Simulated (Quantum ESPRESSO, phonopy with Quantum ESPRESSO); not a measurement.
# Grüneisen parameters and expansion of CaS (Fm-3m), part 5 of 8

Which modes of CaS drive its thermal expansion?

Measurements to reproduce:
- heat capacity C_P per formula unit 47.4 J/mol/K near room temperature (given in “High-Throughput Prediction of Finite-Temperature Properties using the Quasi-Harmonic Approximation”, 2016, arXiv:1603.06924)

Quantum ESPRESSO 7.5; DFT LDA, scalar-relativistic, plane waves, PseudoDojo norm-conserving pseudopotentials.

So far. Step 4 (Ground state at this cell): On a basis chosen for the relaxed cell the pressure is -0.004 GPa, small enough for phonons. Step 5 (Zone-centre response): The Born charges sum to zero within 0.0038 e; the rest is removed before use. Acoustic frequencies in this log differ from zero by the error of the sum rule, which ph.x does not impose.

The database entry behind the starting cell differs from later determinations by our own check (0.1 to 0.3 % short, probably kX units), so it need not match the best structure at ambient conditions.

### Step 6. Forces on a displaced cell

System of this step: CaS. Symmetry: Imm2, No. 44, orthorhombic system. Conventional cell: a = 7.866 Å, b = 11.124 Å, c = 7.866 Å, α = 90.00°, β = 90.00°, γ = 90.00°. Nearest to Ca lie 6 S at 2.78 Å. Ca has 6 S at 2.78 Å nearest. Nearest to Ca lie 6 S at 2.78 to 2.80 Å. Nearest to Ca lie 6 S at 2.77 to 2.78 Å. Nearest to S lie 6 Ca at 2.77 to 2.80 Å. Nearest to S lie 6 Ca at 2.78 Å. Farther neighbours and most contacts between anions are not listed.

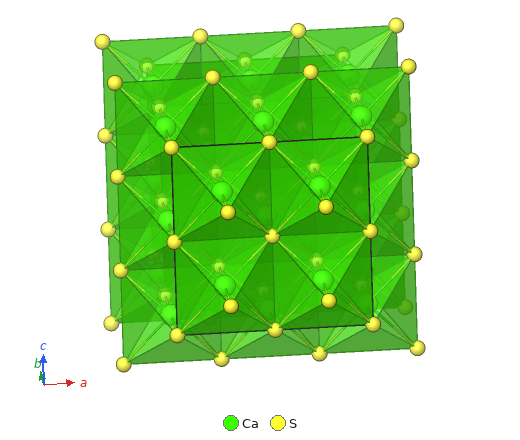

The cell of this step (calcium green, sulfur yellow). Some periodic images of atoms are drawn too.

The input, disp-00002.in:

```
&control
   calculation = 'scf'
   prefix = 'x'
   outdir = './tmp'
   pseudo_dir = './pseudo'
   tprnfor = .true.
   disk_io = 'none'
/
&system
   ibrav = 0
   nat = 16
   ntyp = 2
   ecutwfc = 72.0
   occupations = 'fixed'
   nbnd = 66
/
&electrons
   conv_thr = 1.0d-11
   mixing_beta = 0.7
   electron_maxstep = 100
/
ATOMIC_SPECIES
 Ca     40.0780  Ca.upf
 S      32.0600  S.upf
CELL_PARAMETERS angstrom
     0.000000000    5.562220498    5.562220498
     5.562220498    0.000000000    5.562220498
     5.562220498    5.562220498    0.000000000
ATOMIC_POSITIONS crystal
 Ca     0.000000000   0.000000000   0.000000000
 Ca     0.500000000   0.000000000   0.000000000
 Ca     0.000000000   0.500000000   0.000000000
 Ca     0.500000000   0.500000000   0.000000000
 Ca     0.000000000   0.000000000   0.500000000
 Ca     0.500000000   0.000000000   0.500000000
 Ca     0.000000000   0.500000000   0.500000000
 Ca     0.500000000   0.500000000   0.500000000
 S      0.252542534   0.250000000   0.250000000
 S      0.750000000   0.250000000   0.250000000
 S      0.250000000   0.750000000   0.250000000
 S      0.750000000   0.750000000   0.250000000
 S      0.250000000   0.250000000   0.750000000
 S      0.750000000   0.250000000   0.750000000
 S      0.250000000   0.750000000   0.750000000
 S      0.750000000   0.750000000   0.750000000
K_POINTS automatic
 3 3 3 0 0 0
```

On the command line:

```sh
> OMP_NUM_THREADS=1 mpirun -n 4 pw.x -nk 4 -in disp-00002.in > disp-00002.out
```

The log of the run:

```text
[banner, memory and clock lines left out]
Program PWSCF v.7.5

     Message from routine setup:
     using ibrav=0 with symmetry is DISCOURAGED, use correct ibrav instead

     G-vector sticks info

     bravais-lattice index     =            0
     lattice parameter (alat)  =      14.8649  a.u.
     unit-cell volume          =    2322.5828 (a.u.)^3
     number of atoms/cell      =           16
     number of atomic types    =            2
     number of electrons       =       128.00
     number of Kohn-Sham states=           66
     kinetic-energy cutoff     =      72.0000  Ry
     charge density cutoff     =     288.0000  Ry
     scf convergence threshold =      1.0E-11
     mixing beta               =       0.7000
     number of iterations used =            8  plain     mixing
     Exchange-correlation= SLA  PW   NOGX NOGC
                           (   1   4   0   0   0   0   0)

     celldm(1)=  14.864903  celldm(2)=   0.000000  celldm(3)=   0.000000
     celldm(4)=   0.000000  celldm(5)=   0.000000  celldm(6)=   0.000000

     crystal axes: (cart. coord. in units of alat)
               a(1) = (   0.000000   0.707107   0.707107 )
               a(2) = (   0.707107   0.000000   0.707107 )
               a(3) = (   0.707107   0.707107   0.000000 )

     reciprocal axes: (cart. coord. in units 2 pi/alat)
               b(1) = ( -0.707107  0.707107  0.707107 )
               b(2) = (  0.707107 -0.707107  0.707107 )
               b(3) = (  0.707107  0.707107 -0.707107 )

     PseudoPot. # 1 for Ca read from file:
     ./pseudo/Ca.upf
     Pseudo is Norm-conserving + core correction, Zval = 10.0
     Using radial grid of 1724 points,  6 beta functions with:
                l(1) =   0
                l(2) =   0
                l(3) =   1
                l(4) =   1
                l(5) =   2
                l(6) =   2

     PseudoPot. # 2 for S  read from file:
     ./pseudo/S.upf
     Pseudo is Norm-conserving + core correction, Zval =  6.0
     Using radial grid of 1132 points,  6 beta functions with:
                l(1) =   0
                l(2) =   0
                l(3) =   1
                l(4) =   1
                l(5) =   2
                l(6) =   2

     atomic species   valence    mass     pseudopotential
     Ca               10.00    40.07800     Ca( 1.00)
     S                 6.00    32.06000     S ( 1.00)

      4 Sym. Ops. (no inversion) found ( 2 have fractional translation)

   Cartesian axes

     site n.     atom                  positions (alat units)
         1        Ca     tau(   1) = (   0.0000000   0.0000000   0.0000000  )
         2        Ca     tau(   2) = (   0.0000000   0.3535534   0.3535534  )
         3        Ca     tau(   3) = (   0.3535534   0.0000000   0.3535534  )
         4        Ca     tau(   4) = (   0.3535534   0.3535534   0.7071068  )
         5        Ca     tau(   5) = (   0.3535534   0.3535534   0.0000000  )
         6        Ca     tau(   6) = (   0.3535534   0.7071068   0.3535534  )
         7        Ca     tau(   7) = (   0.7071068   0.3535534   0.3535534  )
         8        Ca     tau(   8) = (   0.7071068   0.7071068   0.7071068  )
         9        S      tau(   9) = (   0.3535534   0.3553512   0.3553512  )
        10        S      tau(  10) = (   0.3535534   0.7071068   0.7071068  )
        11        S      tau(  11) = (   0.7071068   0.3535534   0.7071068  )
        12        S      tau(  12) = (   0.7071068   0.7071068   1.0606602  )
        13        S      tau(  13) = (   0.7071068   0.7071068   0.3535534  )
        14        S      tau(  14) = (   0.7071068   1.0606602   0.7071068  )
        15        S      tau(  15) = (   1.0606602   0.7071068   0.7071068  )
        16        S      tau(  16) = (   1.0606602   1.0606602   1.0606602  )

     number of k points=     8
                       cart. coord. in units 2pi/alat
        k(    1) = (   0.0000000   0.0000000   0.0000000), wk =   0.0740741
        k(    2) = (   0.2357023   0.2357023  -0.2357023), wk =   0.2962963
        k(    3) = (   0.4714045   0.0000000  -0.0000000), wk =   0.1481481
        k(    4) = (  -0.0000000  -0.4714045   0.4714045), wk =   0.1481481
        k(    5) = (   0.2357023   0.2357023   0.2357023), wk =   0.2962963
        k(    6) = (  -0.0000000   0.4714045   0.0000000), wk =   0.2962963
        k(    7) = (  -0.4714045  -0.0000000  -0.4714045), wk =   0.5925926
        k(    8) = (   0.0000000   0.4714045   0.4714045), wk =   0.1481481

     Dense  grid:   191633 G-vectors     FFT dimensions: (  90,  90,  90)

     Initial potential from superposition of free atoms

     starting charge     127.9654, renormalised to     128.0000
     Starting wfcs are   72 randomized atomic wfcs

     per-process dynamical memory:   278.6 Mb

     Self-consistent Calculation

     iteration #  1     ecut=    72.00 Ry     beta= 0.70
     Davidson diagonalization with overlap
     ethr =  1.00E-02,  avg # of iterations =  7.5

     Threshold (ethr) on eigenvalues was too large:
     Diagonalizing with lowered threshold

     Davidson diagonalization with overlap
     ethr =  6.85E-04,  avg # of iterations =  7.5

     total energy              =    -798.21768036 Ry
     estimated scf accuracy    <       0.52510867 Ry

     iteration #  2     ecut=    72.00 Ry     beta= 0.70
     Davidson diagonalization with overlap
     ethr =  4.10E-04,  avg # of iterations =  8.0

     total energy              =    -798.35523111 Ry
     estimated scf accuracy    <       0.19402552 Ry

     iteration #  3     ecut=    72.00 Ry     beta= 0.70
     Davidson diagonalization with overlap
     ethr =  1.52E-04,  avg # of iterations =  4.4

     total energy              =    -798.39639003 Ry
     estimated scf accuracy    <       0.00274944 Ry

     iteration #  4     ecut=    72.00 Ry     beta= 0.70
     Davidson diagonalization with overlap
     ethr =  2.15E-06,  avg # of iterations = 13.6

     total energy              =    -798.39921687 Ry
     estimated scf accuracy    <       0.00290462 Ry

     iteration #  5     ecut=    72.00 Ry     beta= 0.70
     Davidson diagonalization with overlap
     ethr =  2.15E-06,  avg # of iterations =  3.6

     total energy              =    -798.39934204 Ry
     estimated scf accuracy    <       0.00040971 Ry

     iteration #  6     ecut=    72.00 Ry     beta= 0.70
     Davidson diagonalization with overlap
     ethr =  3.20E-07,  avg # of iterations =  4.5

     total energy              =    -798.39953066 Ry
     estimated scf accuracy    <       0.00007517 Ry

     iteration #  7     ecut=    72.00 Ry     beta= 0.70
     Davidson diagonalization with overlap
     ethr =  5.87E-08,  avg # of iterations =  2.2

     total energy              =    -798.39954974 Ry
     estimated scf accuracy    <       0.00000039 Ry

     iteration #  8     ecut=    72.00 Ry     beta= 0.70
     Davidson diagonalization with overlap
     ethr =  3.06E-10,  avg # of iterations =  7.2

     total energy              =    -798.39955113 Ry
     estimated scf accuracy    <       0.00000086 Ry

     iteration #  9     ecut=    72.00 Ry     beta= 0.70
     Davidson diagonalization with overlap
     ethr =  3.06E-10,  avg # of iterations =  4.0

     total energy              =    -798.39955127 Ry
     estimated scf accuracy    <       0.00000003 Ry

     iteration # 10     ecut=    72.00 Ry     beta= 0.70
     Davidson diagonalization with overlap
     ethr =  2.38E-11,  avg # of iterations =  5.8

     total energy              =    -798.39955128 Ry
     estimated scf accuracy    <          1.3E-09 Ry

     iteration # 11     ecut=    72.00 Ry     beta= 0.70
     Davidson diagonalization with overlap
     ethr =  1.05E-12,  avg # of iterations =  5.9

     total energy              =    -798.39955129 Ry
     estimated scf accuracy    <          4.6E-10 Ry

     iteration # 12     ecut=    72.00 Ry     beta= 0.70
     Davidson diagonalization with overlap
     ethr =  3.59E-13,  avg # of iterations =  2.0

     total energy              =    -798.39955129 Ry
     estimated scf accuracy    <          1.1E-10 Ry

     iteration # 13     ecut=    72.00 Ry     beta= 0.70
     Davidson diagonalization with overlap
     ethr =  1.00E-13,  avg # of iterations =  4.4

     End of self-consistent calculation

          k = 0.0000 0.0000 0.0000 ( 23973 PWs)   bands (ev):

   -32.0416 -32.0292 -32.0235 -32.0206 -32.0205 -32.0150 -32.0085 -32.0061
   -13.5058 -13.5055 -13.5055 -13.5054 -13.4379 -13.4376 -13.4373 -13.3329
   -13.3329 -13.3327 -13.3320 -13.3319 -13.3318 -13.2828 -13.2828 -13.2818
   -13.2812 -13.2812 -13.2807 -13.2799 -13.2798 -13.2622 -13.2613 -13.2605
    -4.9670  -4.2519  -4.2519  -4.2519  -3.9681  -3.9681  -3.9681  -3.9680
     3.1502   3.1503   3.1503   3.1503   4.1182   4.1182   4.1183   5.2364
     5.2364   5.2364   5.2365   5.2365   5.2365   5.2365   5.2366   5.7100
     5.7100   5.7100   5.7100   5.7101   5.7101   6.5789   6.5789   6.5789
     8.5512   8.5513

          k = 0.2357 0.2357-0.2357 ( 24006 PWs)   bands (ev):

   -32.0378 -32.0312 -32.0229 -32.0217 -32.0191 -32.0164 -32.0085 -32.0073
   -13.4728 -13.4727 -13.4726 -13.4476 -13.4282 -13.4277 -13.4273 -13.3484
   -13.3478 -13.3471 -13.3285 -13.3201 -13.3200 -13.3197 -13.3107 -13.3093
   -13.3071 -13.2951 -13.2940 -13.2932 -13.2762 -13.2757 -13.2671 -13.2662
    -4.7401  -4.2451  -4.1837  -4.1829  -4.1821  -4.0421  -4.0413  -4.0404
     3.5290   3.5311   3.5331   3.8241   4.1012   4.1024   4.1036   5.0209
     5.0242   5.0272   5.1127   5.1175   5.1227   5.3449   5.3450   5.3451
     5.4206   5.4953   5.4953   5.5806   5.5807   5.5808   6.1401   6.1402
     9.3968   9.4004

          k = 0.4714 0.0000-0.0000 ( 23976 PWs)   bands (ev):

[...]
8.9272  10.0241

          k =-0.0000-0.4714 0.4714 ( 23938 PWs)   bands (ev):

[...]
9.9903   9.9904

          k = 0.2357 0.2357 0.2357 ( 24006 PWs)   bands (ev):

[...]
9.3969   9.3987

          k =-0.0000 0.4714 0.0000 ( 23976 PWs)   bands (ev):

[...]
8.9271  10.0238

          k =-0.4714-0.0000-0.4714 ( 23938 PWs)   bands (ev):

[...]
9.9899   9.9909

          k = 0.0000 0.4714 0.4714 ( 23938 PWs)   bands (ev):

   -32.0359 -32.0290 -32.0251 -32.0227 -32.0192 -32.0163 -32.0105 -32.0063
   -13.4370 -13.4314 -13.4269 -13.4211 -13.4171 -13.4070 -13.4043 -13.3855
   -13.3832 -13.3606 -13.3592 -13.3412 -13.3388 -13.3151 -13.3123 -13.3070
   -13.3015 -13.3014 -13.2999 -13.2934 -13.2913 -13.2911 -13.2897 -13.2662
    -4.4526  -4.3563  -4.3562  -4.1617  -4.1616  -4.0636  -4.0633  -4.0629
     3.9577   3.9578   4.0093   4.0097   4.0854   4.1835   4.1835   4.4855
     4.5460   4.7563   4.7563   5.1787   5.1788   5.1992   5.1992   5.3202
     5.3206   5.3289   5.5442   5.5443   5.6458   5.7400   5.7683   5.7684
     9.9904   9.9905

     highest occupied, lowest unoccupied level (ev):     6.5789    8.5512

!    total energy              =    -798.39955129 Ry
     estimated scf accuracy    <          7.3E-13 Ry

     The total energy is the sum of the following terms:
     one-electron contribution =    -200.79607957 Ry
     hartree contribution      =     144.84369030 Ry
     xc contribution           =    -168.34274245 Ry
     ewald contribution        =    -574.10441957 Ry

     convergence has been achieved in  13 iterations

     Forces acting on atoms (cartesian axes, Ry/au):

     atom    1 type  1   force =     0.00000158   -0.00000478   -0.00000478
     atom    2 type  1   force =     0.00000216    0.00011014    0.00011014
     atom    3 type  1   force =     0.00000000    0.00080140    0.00011306
     atom    4 type  1   force =     0.00000000    0.00010685    0.00087989
     atom    5 type  1   force =     0.00000000    0.00011306    0.00080140
     atom    6 type  1   force =     0.00000000    0.00087989    0.00010685
     atom    7 type  1   force =    -0.00000216    0.00011014    0.00011014
     atom    8 type  1   force =    -0.00000158   -0.00000478   -0.00000478
     atom    9 type  2   force =    -0.00000000   -0.00319595   -0.00319595
     atom   10 type  2   force =     0.00000000    0.00054956    0.00054956
     atom   11 type  2   force =     0.00032557   -0.00005191    0.00022386
     atom   12 type  2   force =    -0.00032557    0.00022386   -0.00005191
     atom   13 type  2   force =     0.00032557    0.00022386   -0.00005191
     atom   14 type  2   force =    -0.00032557   -0.00005191    0.00022386
     atom   15 type  2   force =    -0.00000000   -0.00010170   -0.00010170
     atom   16 type  2   force =     0.00000000    0.00029229    0.00029229

     Total force =     0.004979     Total SCF correction =     0.000001
     Message from routine punch:
     Nothing written, as per user request (disk_io='none')
```

It took 3.1 min on 4 MPI ranks of Arm Neoverse V1, shared host.

This step gave:

```
gap on the k-mesh : 1.972 eV
```

Force by atom:

```csv
atom,x (eV/Å),y (eV/Å),z (eV/Å),size
Ca1,0.000,0.000,0.000,0.000
Ca2,0.000,0.003,0.003,0.004
Ca3,0.000,0.021,0.003,0.021
Ca4,0.000,0.003,0.023,0.023
Ca5,0.000,0.003,0.021,0.021
Ca6,0.000,0.023,0.003,0.023
Ca7,0.000,0.003,0.003,0.004
Ca8,0.000,0.000,0.000,0.000
S9,0.000,-0.082,-0.082,0.116
S10,0.000,0.014,0.014,0.020
S11,0.008,-0.001,0.006,0.010
S12,-0.008,0.006,-0.001,0.010
S13,0.008,0.006,-0.001,0.010
S14,-0.008,-0.001,0.006,0.010
S15,0.000,-0.003,-0.003,0.004
S16,0.000,0.008,0.008,0.011
```

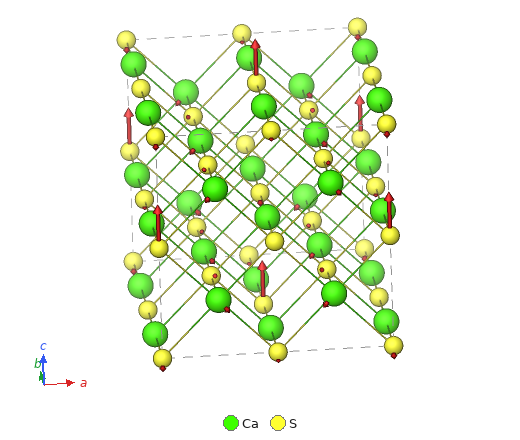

Force as arrows, the longest 0.116 eV/Å. Some periodic images of atoms are drawn too.

At this level the gap is 1.97 eV on the k-mesh of the self-consistent run, which can miss the band edges.

### Step 7. Forces on a displaced cell

One atom (for the harmonic constants) or a pair of atoms (for the cubic ones) is moved by a few hundredths of an ångström; the forces on all atoms give a column of force constants. The threshold is tight because the forces are small.

disp-00001.in, as its differences from disp-00002.in of step 6:

```diff
@@ -29,3 +29,3 @@
 ATOMIC_POSITIONS crystal
- Ca     0.000000000   0.000000000   0.000000000
+ Ca     0.002542534   0.000000000   0.000000000
  Ca     0.500000000   0.000000000   0.000000000
@@ -37,3 +37,3 @@
  Ca     0.500000000   0.500000000   0.500000000
- S      0.252542534   0.250000000   0.250000000
+ S      0.250000000   0.250000000   0.250000000
  S      0.750000000   0.250000000   0.250000000
```

On the command line:

```sh
> OMP_NUM_THREADS=1 mpirun -n 4 pw.x -nk 4 -in disp-00001.in > disp-00001.out
```

The log of the run:

```text
[banner, memory and clock lines left out]
Program PWSCF v.7.5

     Message from routine setup:
     using ibrav=0 with symmetry is DISCOURAGED, use correct ibrav instead

     G-vector sticks info

     bravais-lattice index     =            0
     lattice parameter (alat)  =      14.8649  a.u.
     unit-cell volume          =    2322.5828 (a.u.)^3
     number of atoms/cell      =           16
     number of atomic types    =            2
     number of electrons       =       128.00
[...]
atom    1 type  1   force =     0.00000000   -0.00332111   -0.00332111
     atom    2 type  1   force =     0.00000000    0.00088522    0.00088522
     atom    3 type  1   force =     0.00068898   -0.00003240    0.00019601
[...]
atom   15 type  2   force =     0.00000597    0.00011027    0.00011027
     atom   16 type  2   force =     0.00000025   -0.00000487   -0.00000487

     Total force =     0.005439     Total SCF correction =     0.000007
     Message from routine punch:
     Nothing written, as per user request (disk_io='none')
[key lines of the parts left out:]
!    total energy              =    -798.39954794 Ry
convergence has been achieved in  13 iterations
```

It took 3.7 min on 4 MPI ranks; 15 min of CPU time.

### Step 8. Lattice dynamics at this volume, V/V0 1

This step: DFT LDA, scalar-relativistic, plane waves, PseudoDojo norm-conserving pseudopotentials (phonopy with Quantum ESPRESSO 4.10.0 / 7.5).

Elapsed: 3.7 min, on 8 threads; 27 min of CPU time.

This step gave:

| Item | Value |
| --- | --- |
| point group | m-3m |
| highest frequency | 352.8 cm⁻¹ |
| Debye temperature from the second moment | 401 K |
| lowest frequency on the path | 0 cm⁻¹ |
| zero-point energy | 0.07728 eV/cell |
| Γ frequencies | 0, 0, 0, 242.1, 242.1, 242.1 cm⁻¹ (negative: imaginary) |

Phonopy, LO-TO term from ph.x's tensors. The phonon branches at the labelled points (cm⁻¹):

```csv
point,branch 1,branch 2,branch 3,branch 4,branch 5,branch 6
Γ,0,0,0,242,242,353
X,122,122,185,250,250,267
U,138,174,188,236,252,266
jump to K,138,174,188,236,252,266
Γ,0,0,0,242,242,353
L,173,173,209,209,272,285
W,161,161,197,216,263,263
X,122,122,185,250,250,267
```

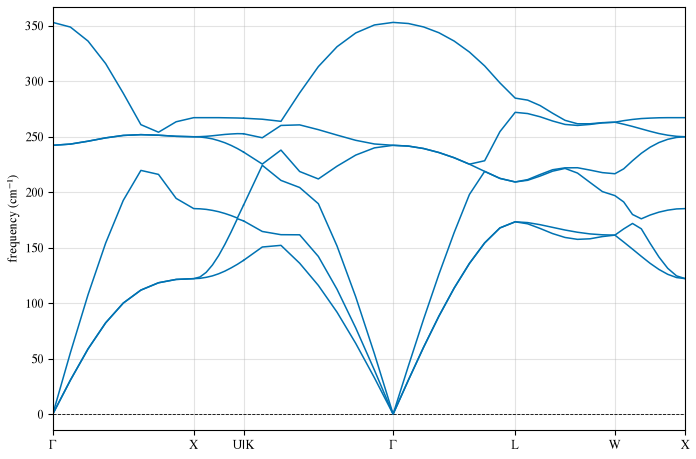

Phonon branches along the path.

Harmonic. Thermo, by row:

```csv
T (K),F_vib (meV/atom),S (J/mol-atom/K),C_V (J/mol-atom/K)
0,38.64,0,0
50,38.51,1.133,3.558
100,36.64,6.533,12.69
150,31.61,12.8,17.96
200,23.5,18.37,20.6
250,12.71,23.14,22.02
300,-0.36,27.23,22.86
350,-15.42,30.8,23.38
400,-32.21,33.94,23.73
450,-50.54,36.76,23.98
500,-70.26,39.29,24.16
550,-91.22,41.6,24.29
600,-113.3,43.72,24.39
650,-136.5,45.67,24.47
700,-160.7,47.49,24.54
750,-185.7,49.19,24.59
800,-211.6,50.77,24.63
850,-238.3,52.27,24.66
900,-265.8,53.68,24.7
950,-293.9,55.01,24.72
1000,-322.8,56.28,24.74
```

The modes has structure finer than the step of the table below, so its rows give means over 25 cm⁻¹, whole bins alone (the curve runs from -10 to 372 cm⁻¹). Peaks (cm⁻¹: height): Ca 165.6: 0.0366, 204.1: 0.0168, 252.2: 0.0243; S 136.7: 0.0110, 206.5: 0.0282, 252.2: 0.0386.

Phonopy on the run's constants, 17x17x17 mesh, Gaussian sigma 2.7 cm⁻¹. Table of modes by wavenumber; means over each step; values in 1/cm⁻¹/cell:

```csv
wavenumber (cm⁻¹),Ca,S
25,1.4e-4,1.1e-4
50,6.0e-4,4.7e-4
75,0.00159,0.00122
100,0.00382,0.00280
125,0.0124,0.00805
150,0.0223,0.0100
175,0.0194,0.00601
200,0.0103,0.0156
225,0.0111,0.0220
250,0.0218,0.0343
275,0.00954,0.0120
300,0.00387,0.00386
325,0.00231,0.00261
350,6.7e-4,8.1e-4
```

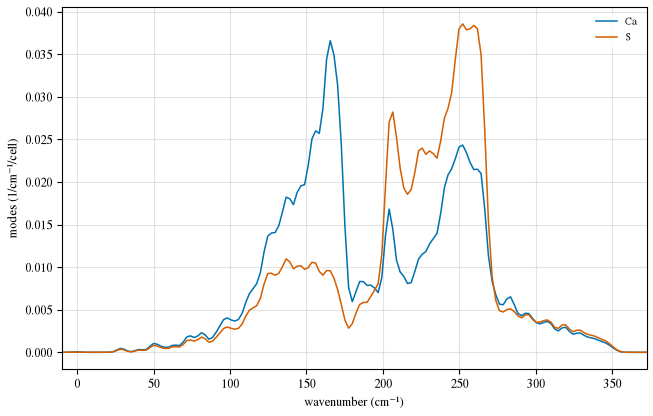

Modes, plotted against wavenumber.

No LO-TO term. Modes at Γ, with each element's share of the kinetic energy:

```csv
mode,frequency (cm⁻¹),symmetry,Ca %,S %
1,0.0,T1u,56,44
2,0.0,T1u,56,44
3,0.0,T1u,56,44
4,242.1,T1u,44,56
5,242.1,T1u,44,56
6,242.1,T1u,44,56
```

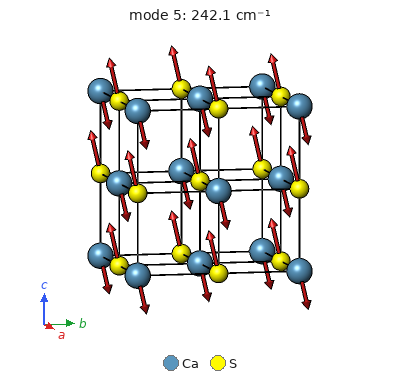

Displacement patterns of mode 5 at Γ; arrows are exaggerated. Some periodic images of atoms are drawn too.

No mode is imaginary beyond numerical noise along the path.

The time given is that of the 2 pw.x runs on displaced cells behind this step.

(Part 5 of 8 ends here.)

[Logs are printed without paths, hosts, clocks, repeated set-up lines and the standing remarks that a program may print on its own settings, such as how far it seeks lower states.]

[Hosts, paths, dates, database ids (printed as entryN), source tags and the programs' standing remarks are cut or masked in the printed files.]

[A step with changed settings may run another functional than the one named; its input shows which.]

[Of the runs on displaced cells, only some may be shown.]
